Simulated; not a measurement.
# O vacancy in ZnO: how the atoms around it move

An O vacancy in ZnO, a crystal with space group P6₃mc: neutral, in a supercell of 31 atoms. The atoms were relaxed with r²SCAN.

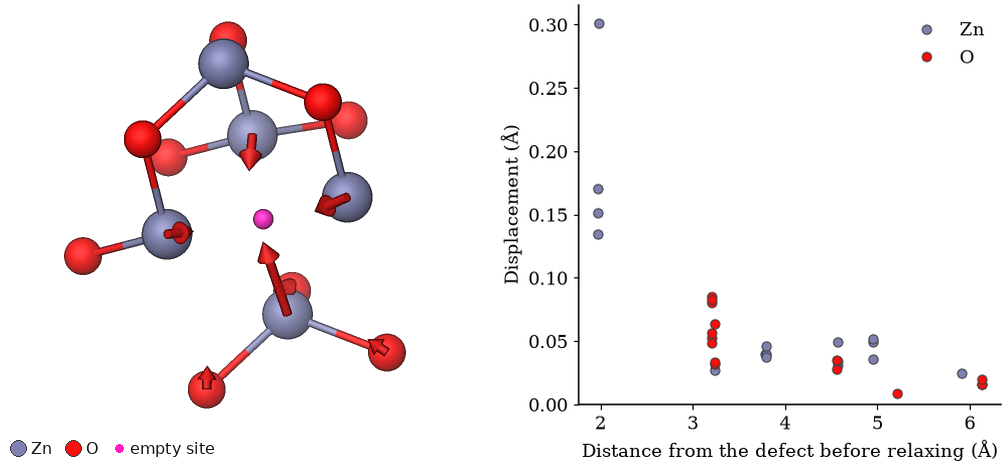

Left: the surroundings of the defect before relaxing, with arrows 5 times as long as the displacements. Right: how far each atom moves.

The nearest neighbours of the empty site are four Zn. Their distance from it shrinks from 1.97 to 1.79 Å on average. They don't all do so alike: afterwards they lie between 1.68 and 1.84 Å away. The largest displacement is 0.30 Å; beyond 3.2 Å, half the shortest distance between a defect and its periodic image, no atom moves by more than 0.06 Å.

The run (relaxation of atoms, r2SCAN, Zn16O15, 31 atoms, k-mesh 1×1×1, cutoff 500 eV) took 39 s on 4 threads of Arm Neoverse V1, shared host.
